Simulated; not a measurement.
## Electronic structure of GdMg in real space

Input file:

```
crystal:
  lattice:
    - [3.824, 0.0, 0.0]
    - [0.0, 3.824, 0.0]
    - [0.0, 0.0, 3.824]
  atoms:
    - { symbol: Gd, position: [0.0, 0.0, 0.0], spin: 7.0 }
    - { symbol: Mg, position: [0.5, 0.5, 0.5] }
magnetization:
  spin_polarized: true
kpoints:
  mp_grid: { grid: [10, 10, 10] }
scf:
  occupations: { method: fermi_dirac, width: 0.05 }
hamiltonian:
  xc: pbesol
  pseudopotentials: { kind: paw }
output:
  forces: true
  stress: true
  eigenvalues: true
  write_density: true
  write_potential: true
  elf: true
  volumetric_format: npy
```

Run with:

```sh
dft run input.yaml --threads 2 --pin off --max-ram 5120MiB --backend cpu --events-out ev --progress --plain --runs-dir out
```

Below, planes, directions and counts refer to the conventional cell (a = 3.82 Å, b = 3.82 Å, c = 3.82 Å, α = 90.00°, β = 90.00°, γ = 90.00°).

Space group Pm-3m; spin-polarised.

The calculation used DFT, PBEsol, PAW with the program's default frozen-core files, scalar-relativistic.

Core electrons are frozen (PAW), and the valence fields are smoothed inside the atomic spheres.

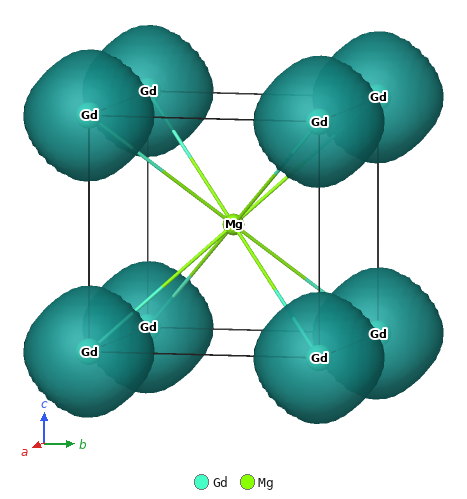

Figure 1. Isosurface of the spin density (up minus down) at +0.1 e/Å³ (teal), seen slightly off an axis. Sticks mark near contacts.

> Where is the spin, and how is it ordered?

The spin density sits on Gd: +7.2 μB in one cell of 2 atoms, with smaller moments on other sites: Mg (up to +0.05 μB): parallel moments, as they must be, since the calculation's own cell holds one magnetic site. The cell of the calculation (2 atoms) carries 7.6 μB of net spin moment.

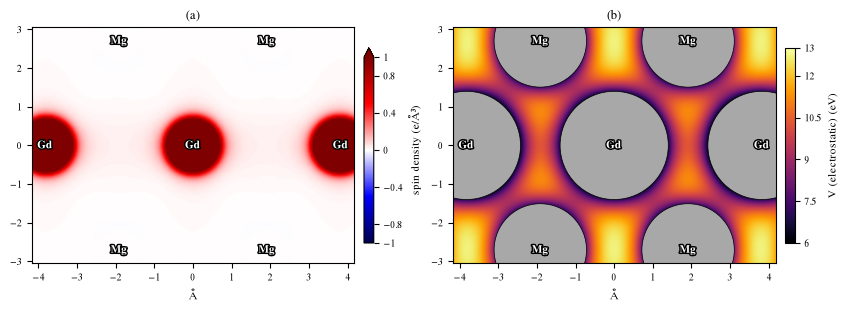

Figure 2. (a) spin density; (b) electrostatic potential (local pseudopotential plus Hartree) felt by an electron on the (11̄0) plane of the conventional cell. Grey discs cover the atomic cores in the potential map.

> What does the map show?

Atoms in the plane: Gd and Mg. The spin density sits on Gd: +7.2 μB in one cell of 2 atoms, with smaller moments on other sites: Mg (up to +0.05 μB): parallel moments, as they must be, since the calculation's own cell holds one magnetic site. The cell of the calculation (2 atoms) carries 7.6 μB of net spin moment. Outside the cores the potential energy rises away from the atoms and is highest about 1.9 Å from the nearest atoms; its zero is arbitrary.

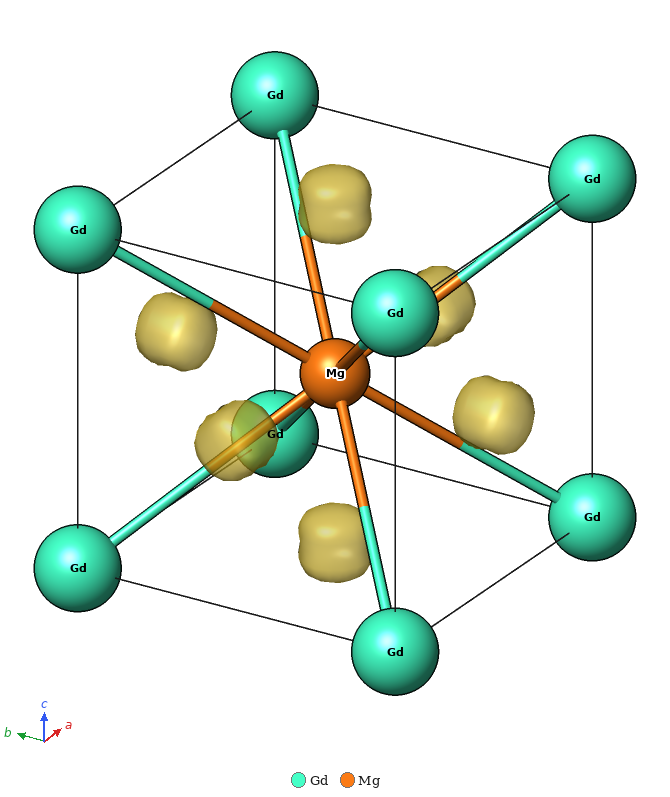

Figure 3. Isosurface of the ELF at 0.7 (yellow), seen at an oblique angle. Only the valence region is drawn (cores and ρ < 0.01 e/Å³ removed). Sticks mark near contacts.

> Where are the electrons localised?

The surface consists of three pockets between the atoms, centred on no nucleus (multi-centre or interstitial), counted in one cell of 2 atoms. Regions shared between cells count once. Profiles from the grid: Gd–Mg (3.31 Å): the ELF is about 0.20 at the midpoint: no localised pair shows between them.

> Does the calculation give a band gap?

It is metallic or semimetallic at this level of theory: no gap opens.

The run behind this (2 atoms in its input) needed 6.7 s of wall time on 2 threads of Arm Neoverse V1, with a peak memory of 0.44 GiB. The host was shared, and the program was a development build.
